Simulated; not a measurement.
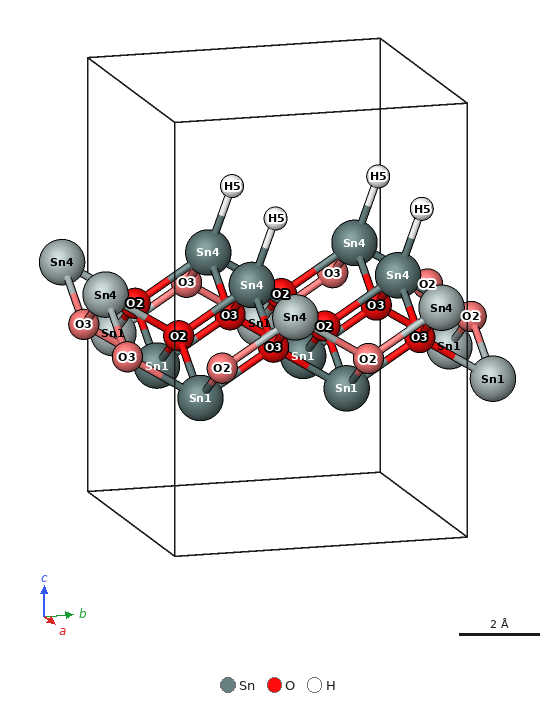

The structure of run A (ball-and-stick view of the 2 × 2 repeat of the cell, with the vacuum cut short, seen slightly off an axis; neighbours outside the cell are drawn fainter; atoms are numbered from 1 in the order of the input). An atom can appear more than once, as a periodic image. Near neighbours in the periodic cell (some may lie outside the picture): Sn has 4 O at 2.25 Å; O has 4 Sn at 2.25 Å; Sn has 1 H at 1.90 Å and 4 O at 2.25 Å; H has 1 Sn at 1.90 Å.

# Sn$_{2}$HO$_{2}$: a changed input and its effect

System: Sn$_{2}$HO$_{2}$ (slab, 5 atoms in the cell).
Method of run A: DFT PBE+D3(BJ), scalar-relativistic, plane waves, PAW, PAW set soft_1, spin-polarised.

The structure derives from a Materials Project entry. The input holds or restrains some coordinates. Forces given for the steps count only the free coordinates. Text and figures count atoms from 1; the logs count them from 0 in places.

### The input, run A
```yaml
crystal:
  lattice:
    - [3.8201633739, 0.0, 0.0]
    - [0.0, 3.8201633739, 0.0]
    - [0.0, 0.0, 17.8630408312]
  atoms:
    - { symbol: Sn, position: [0.75, 0.25, 0.2239260402] }
    - { symbol: O, position: [0.25, 0.25, 0.2900693373] }
    - { symbol: O, position: [0.75, 0.75, 0.2900693373] }
    - { symbol: Sn, position: [0.25, 0.75, 0.3562126343] }
    - { symbol: H, position: [0.375, 0.875, 0.4557946679], spin: 1.0 }
basis:
  ecutwfc: 420
kpoints:
  mp_grid: { grid: [7, 7, 1] }
hamiltonian:
  xc: pbe
  pseudopotentials: { kind: paw, paw: { folder: soft_1 } }
  dispersion: d3bj
scf:
  occupations: { method: gaussian, width: 0.05 }
output:
  forces: true
  eigenvalues: true
  populations: true
magnetization:
  spin_polarized: true
relax:
  adjacent_minimum: "off"
  f_tol: 0.025
  max_steps: 16
  constraints: [{ sites: [0, 1, 2, 3] }, { sites: [4], fix: xy }]
efield:
  axis: 3
  dipole_correction: true
  ramp_width: 0.04
```

Launched with:
```bash
dft run input.yaml --threads 1 --pin off --max-ram 3072MiB --backend cpu --events-out ev --progress --plain --runs-dir out
```

Hardware: 1 thread of AMD EPYC (Zen 5), 32 GiB of memory available, shared host.

### Output, shortened to warnings, some set-up lines, iterations and results (run A)
```
Basis set: ecut = 420 eV, 5099 PW (Γ), exchange–correlation on 54×54×240 points (8 copies of the dense FFT grid, shifted against one another)
Symmetry: 2 space group operations
k-points: 16 of 49 (time reversal used)
Initial density: superposition of atomic densities (neutral atoms: chi_scale 0, normalization atom)
[...]
SCF iter   1: F=—  HF=-13201.627313 eV  |F-HF|=—  |Δ(HF+E_count)|=         —  Δρ=3.85e-2 (↑3.85e-2 ↓3.52e-2)  dr2=1.64e1  dr2_m=6.84e-2  M=1.000 μB ∫|m|=1.041 μB  β_m=0.30  …
SCF iter   2: F=—  HF=-13197.981404 eV  |F-HF|=—  |Δ(HF+E_count)|=    3.65e0  Δρ=1.40e-2 (↑9.28e-3 ↓1.40e-2)  dr2=1.05e0  dr2_m=7.49e-2  M=1.000 μB ∫|m|=1.034 μB  β_m=0.30  …
SCF iter   3: F=—  HF=-13197.927608 eV  |F-HF|=—  |Δ(HF+E_count)|=   5.38e-2  Δρ=9.90e-3 (↑6.47e-3 ↓9.90e-3)  dr2=4.04e-1  dr2_m=4.78e-2  M=1.000 μB ∫|m|=1.035 μB  β_m=0.30  …
SCF iter   4: F=—  HF=-13197.909312 eV  |F-HF|=—  |Δ(HF+E_count)|=   1.83e-2  Δρ=5.13e-3 (↑4.11e-3 ↓5.13e-3)  dr2=4.99e-2  dr2_m=3.25e-2  M=0.997 μB ∫|m|=1.033 μB  β_m=0.30  …
SCF iter   5: F=—  HF=-13197.934023 eV  |F-HF|=—  |Δ(HF+E_count)|=   2.47e-2  Δρ=3.47e-3 (↑3.05e-3 ↓3.47e-3)  dr2=1.05e-2  dr2_m=2.12e-2  M=0.996 μB ∫|m|=1.032 μB  β_m=0.30  …
[... 18 lines ...]
relax step   2: F+E_penalty+E_count = -13197.98157224 eV  Δ(F+E_penalty+E_count) = -2.340e-3 eV  max|allowed force component| = 2.271e-2 eV/Å  Δτ_max = 0.0419 Å  (7 SCF …
SCF iter   1: F=—  HF=-13197.981572 eV  |F-HF|=—  |Δ(HF+E_count)|=         —  Δρ=3.33e-6 (↑3.33e-6 ↓2.92e-6)  dr2=8.49e-8  dr2_m=1.26e-9  M=0.959 μB ∫|m|=0.994 μB  β_m=1.20  …
SCF iter   2: F=-13197.981572 eV  HF=-13197.981572 eV  |F-HF|=1.52e-8  |Δ(HF+E_count)|=   1.82e-8  Δρ=2.02e-6 (↑2.02e-6 ↓1.98e-6)  dr2=3.74e-8  dr2_m=4.15e-11  M=0.959 μB …
SCF 3 converged in 2 iterations: F = -13197.981572 eV  dr2 = 3.74e-8
relax step   3: F+E_penalty+E_count = -13197.98157225 eV  Δ(F+E_penalty+E_count) = -1.227e-8 eV  max|allowed force component| = 2.269e-2 eV/Å  Δτ_max = 0.0000 Å  (2 SCF …
SCF converged after 2 iterations
Stability not checked: this state was not tested for a lower state beside it, because the mixer in use, unlike msr1, does not test its closes by its own steps (another_mixer; see scf.mixing.algorithm and scf.lower_state_search)
Magnetization: 0.9594 μB (20.9797 up, 20.0203 down)
Absolute magnetization: 0.9948 μB (∫|ρ↑−ρ↓|, with the PAW one-centre terms)
Spin contamination: 0.0038 ħ² per cell (⟨S²⟩ above its minimum at these occupations)
Per-site moments (μB) at R_I (Å): [(0.006542366426630571, 0.9264645814838995), (0.10169040035318977, 0.926464581096271), (0.10169040035318981, 0.926464581096271), (0.05355170626277617, 0.7687299976533717), (0.2056716810708941, 0.7687299976533717)]
Free energy (F): -13197.981572 eV
Harris-Foulkes:  -13197.981572 eV  (|F-HF|=1.52e-8)
Internal energy: -13197.980796 eV  (E = F + TS)
E sigma→0 (E₀):  -13197.981184 eV
Entropy (-TS):   -0.000777 eV (-0.155 meV/atom)
Fermi energy:    0.212991 eV
Dipole field:    D = -0.050752 V/Å  (p = -0.073116 e·Å, saw-weighted, corrected)
Work function:   Φ+ = 4.2556 eV   Φ− = 3.3490 eV
Levels:          The Fermi level and band energies are counted from a zero that moves with the ramp; work functions are not
--- Per-component energies (eV) ---
  E_band       = -607.075962
  E_kinetic    = 684.143705
  E_local      = -21572.747311  (includes V_loc(G=0)·N_el)
  E_nonlocal   = 395.448632
  E_hartree    = 10486.844323
  E_xc         = -402.078586
  E_vxc        = -352.192236  (∫ρ·V_xc dr)
  E_paw        = -9064.557523  (= ΣΔE_a)
  E_vpaw       = -733.726264  (= ΣTr[D̂ρ^β])
  E_aug_tail   = 0.001225  (compensation charges beyond the density's cutoff)
  E_efield     = 0.001855  (sawtooth field / dipole correction)
  E_vefield    = -1.698904  (∫n·V_field dr)
  E_ewald      = 6275.559464
  E_disp       = -0.596581  (pairwise vdW)
  E_smearing   = -0.000777  (= −TS)
  E_closure    = -0.000000  (closes the sum)
  Σ components = -13197.981572   (vs F -13197.981572, Δ=0.00e0)
--- Forces (eV/Å), atoms counted from 1 ---
  atom   1  Sn    -0.07274667    -0.07274667    -0.01911127
  atom   2  O      0.18862066    -0.51896678     0.17477521
  atom   3  O     -0.51896678     0.18862066     0.17477521
  atom   4  Sn     0.03670245     0.03670245    -0.35306141
  atom   5  H      0.36638585     0.36638585     0.02268509
  max |Σ_I F_I| component: 6.28e-5 eV/Å
--- Relaxed structure (3 steps of the walk, 3 accepted, 0 SCFs on fresh bases) ---
  F+E_penalty+E_count = -13197.98157225 eV   max|allowed force component| = 2.269e-2 eV/Å
  atoms:
    - { symbol: Sn, position: [0.75, 0.25, 0.2239260402] }
    - { symbol: O, position: [0.25, 0.25, 0.2900693373] }
    - { symbol: O, position: [0.75, 0.75, 0.2900693373] }
[...]
```

For run B the input was changed thus:
```diff
-  mp_grid: { grid: [7, 7, 1] }
+  mp_grid: { grid: [5, 5, 1] }
+  n_extra_bands: 2
+  convergence: { dr2_threshold: 1.0e-05 }
-  populations: true
```

Predict how the results change.

The free energy of run B is 0.02 meV per atom lower, which comes mainly from the change of mesh; a solver setting shouldn't move a converged energy. The SCF takes 19 iterations over all geometry steps against 22. The irreducible k-points go from 16 to 9. On the same kind of shared host run B took about 0.44 times as long.

### Output, shortened to warnings, some set-up lines, iterations and results (run B)
```
Warning: the band count 23 (scf.n_extra_bands) hosts the net moment |M| = 1.0000 μB (N_el = 41) but caps the reachable moment at 2·n_bands − N_el = 5.0000 μB, below the 26 bands that the automatic rule leaves for it — a moment growing past the seed, or the majority channel's smearing tail, pins there with fewer empty majority states than that count leaves; raise or omit scf.n_extra_bands unless …
Warning: scf.convergence.dr2_threshold = 1e-5 eV is looser than this run's default, which is 1e-7 eV or tighter. The error in the forces grows as the threshold's square root, so leave the key out unless less accurate forces are enough
Basis set: ecut = 420 eV, 5099 PW (Γ), exchange–correlation on 54×54×240 points (8 copies of the dense FFT grid, shifted against one another)
Symmetry: 2 space group operations
k-points: 9 of 25 (time reversal used)
Initial density: superposition of atomic densities (neutral atoms: chi_scale 0, normalization atom)
[...]
SCF iter   1: F=—  HF=-13201.627521 eV  |F-HF|=—  |Δ(HF+E_count)|=         —  Δρ=3.85e-2 (↑3.85e-2 ↓3.52e-2)  dr2=1.65e1  dr2_m=6.84e-2  M=1.000 μB ∫|m|=1.041 μB  β_m=0.30  …
SCF iter   2: F=—  HF=-13197.984042 eV  |F-HF|=—  |Δ(HF+E_count)|=    3.64e0  Δρ=1.37e-2 (↑9.35e-3 ↓1.37e-2)  dr2=1.06e0  dr2_m=7.32e-2  M=1.000 μB ∫|m|=1.035 μB  β_m=0.30  …
SCF iter   3: F=—  HF=-13197.927486 eV  |F-HF|=—  |Δ(HF+E_count)|=   5.66e-2  Δρ=1.00e-2 (↑6.50e-3 ↓1.00e-2)  dr2=4.11e-1  dr2_m=4.83e-2  M=1.000 μB ∫|m|=1.035 μB  β_m=0.30  …
SCF iter   4: F=—  HF=-13197.909089 eV  |F-HF|=—  |Δ(HF+E_count)|=   1.84e-2  Δρ=4.82e-3 (↑4.17e-3 ↓4.82e-3)  dr2=4.72e-2  dr2_m=3.25e-2  M=0.999 μB ∫|m|=1.035 μB  β_m=0.30  …
SCF iter   5: F=—  HF=-13197.933764 eV  |F-HF|=—  |Δ(HF+E_count)|=   2.47e-2  Δρ=3.57e-3 (↑2.96e-3 ↓3.57e-3)  dr2=1.09e-2  dr2_m=2.14e-2  M=0.999 μB ∫|m|=1.036 μB  β_m=0.30  …
[... 13 lines ...]
SCF iter   4: F=—  HF=-13197.981651 eV  |F-HF|=—  |Δ(HF+E_count)|=   1.59e-6  Δρ=7.87e-5 (↑7.87e-5 ↓7.45e-5)  dr2=3.73e-5  dr2_m=9.69e-7  M=0.928 μB ∫|m|=0.962 μB  β_m=1.20  …
SCF iter   5: F=-13197.981662 eV  HF=-13197.981662 eV  |F-HF|=5.97e-8  |Δ(HF+E_count)|=   1.13e-5  Δρ=2.16e-5 (↑1.82e-5 ↓2.16e-5)  dr2=3.54e-6  dr2_m=1.42e-7  M=0.929 μB …
SCF iter   6: F=-13197.981664 eV  HF=-13197.981663 eV  |F-HF|=9.94e-8  |Δ(HF+E_count)|=   1.04e-6  Δρ=1.16e-5 (↑1.14e-5 ↓1.16e-5)  dr2=1.33e-6  dr2_m=9.46e-9  M=0.929 μB …
SCF 2 converged in 6 iterations: F = -13197.981664 eV  dr2 = 1.33e-6
relax step   2: F+E_penalty+E_count = -13197.98166352 eV  Δ(F+E_penalty+E_count) = -2.733e-3 eV  max|allowed force component| = 1.247e-2 eV/Å  Δτ_max = 0.0430 Å  (6 SCF …
SCF converged after 6 iterations
Stability not checked: this state was not tested for a lower state beside it, because the mixer in use, unlike msr1, does not test its closes by its own steps (another_mixer; see scf.mixing.algorithm and scf.lower_state_search)
Magnetization: 0.9292 μB (20.9646 up, 20.0354 down)
Absolute magnetization: 0.9641 μB (∫|ρ↑−ρ↓|, with the PAW one-centre terms)
Spin contamination: 0.0040 ħ² per cell (⟨S²⟩ above its minimum at these occupations)
Per-site moments (μB) at R_I (Å): [(0.006286665204029997, 0.9264645814838995), (0.09773674355920949, 0.926464581096271), (0.09773674355920953, 0.926464581096271), (0.05153406083583844, 0.7683160249164716), (0.19867455709328216, 0.7683160249164716)]
Free energy (F): -13197.981664 eV
Harris-Foulkes:  -13197.981663 eV  (|F-HF|=9.94e-8)
Internal energy: -13197.979778 eV  (E = F + TS)
E sigma→0 (E₀):  -13197.980721 eV
Entropy (-TS):   -0.001886 eV (-0.377 meV/atom)
Fermi energy:    0.152153 eV
Dipole field:    D = -0.049953 V/Å  (p = -0.071965 e·Å, saw-weighted, corrected)
Work function:   Φ+ = 4.3115 eV   Φ− = 3.4192 eV
Levels:          The Fermi level and band energies are counted from a zero that moves with the ramp; work functions are not
--- Per-component energies (eV) ---
  E_band       = -607.158846
  E_kinetic    = 684.114658
  E_local      = -21572.949495  (includes V_loc(G=0)·N_el)
  E_nonlocal   = 395.439361
  E_hartree    = 10486.871223
  E_xc         = -402.064017
  E_vxc        = -352.174193  (∫ρ·V_xc dr)
  E_paw        = -9064.555105  (= ΣΔE_a)
  E_vpaw       = -733.726167  (= ΣTr[D̂ρ^β])
  E_aug_tail   = 0.001225  (compensation charges beyond the density's cutoff)
  E_efield     = 0.001797  (sawtooth field / dipole correction)
  E_vefield    = -1.672284  (∫n·V_field dr)
  E_ewald      = 6275.757170
  E_disp       = -0.596596  (pairwise vdW)
  E_smearing   = -0.001886  (= −TS)
  E_closure    = -0.000000  (closes the sum)
  Σ components = -13197.981664   (vs F -13197.981664, Δ=0.00e0)
--- Forces (eV/Å), atoms counted from 1 ---
  atom   1  Sn    -0.07292518    -0.07292518    -0.03118938
  atom   2  O      0.18806592    -0.51546469     0.19407302
  atom   3  O     -0.51546469     0.18806592     0.19407302
  atom   4  Sn     0.03701013     0.03701013    -0.36947041
  atom   5  H      0.36323999     0.36323999     0.01247225
  max |Σ_I F_I| component: 7.38e-5 eV/Å
--- Relaxed structure (2 steps of the walk, 2 accepted, 0 SCFs on fresh bases) ---
  F+E_penalty+E_count = -13197.98166352 eV   max|allowed force component| = 1.247e-2 eV/Å
  atoms:
    - { symbol: Sn, position: [0.75, 0.25, 0.2239260402] }
    - { symbol: O, position: [0.25, 0.25, 0.2900693373] }
    - { symbol: O, position: [0.75, 0.75, 0.2900693373] }
[...]
```

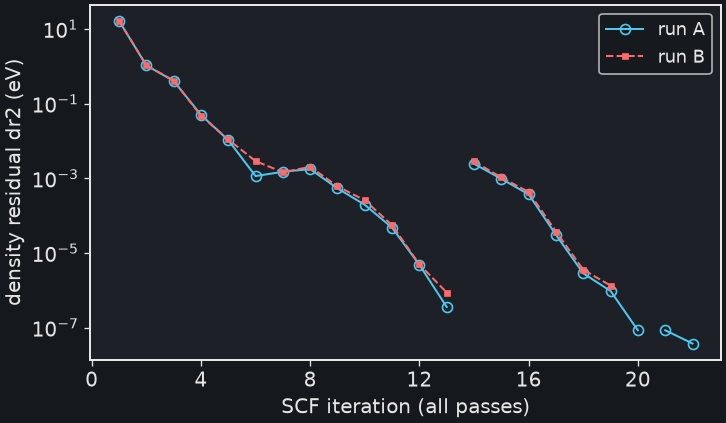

Convergence of the two runs: density residual dr2 against the SCF iteration. A break in a curve parts two SCF passes. Run A takes 22 iterations in all, and run B takes 19.

### The two runs side by side

```tsv
quantity	run A	run B
outcome	converged	converged
free energy per atom (eV)	−2639.5963	−2639.5963
gap on the mesh (eV)	0.00	0.00
net moment of the cell (μB)	0.96	0.93
absolute moment of the cell (μB)	0.99	0.96
work function (eV)	4.26	–
largest force (eV/Å)	0.579	0.582
SCF iterations	22	19
irreducible k-points	16	9
wall time (shared host)	17 s	7.4 s
```

For run B: These settings are looser than, or depart from, a standard set-up, so the numbers are not reference values for this system. Warnings: the SCF threshold is loose for the printed forces.
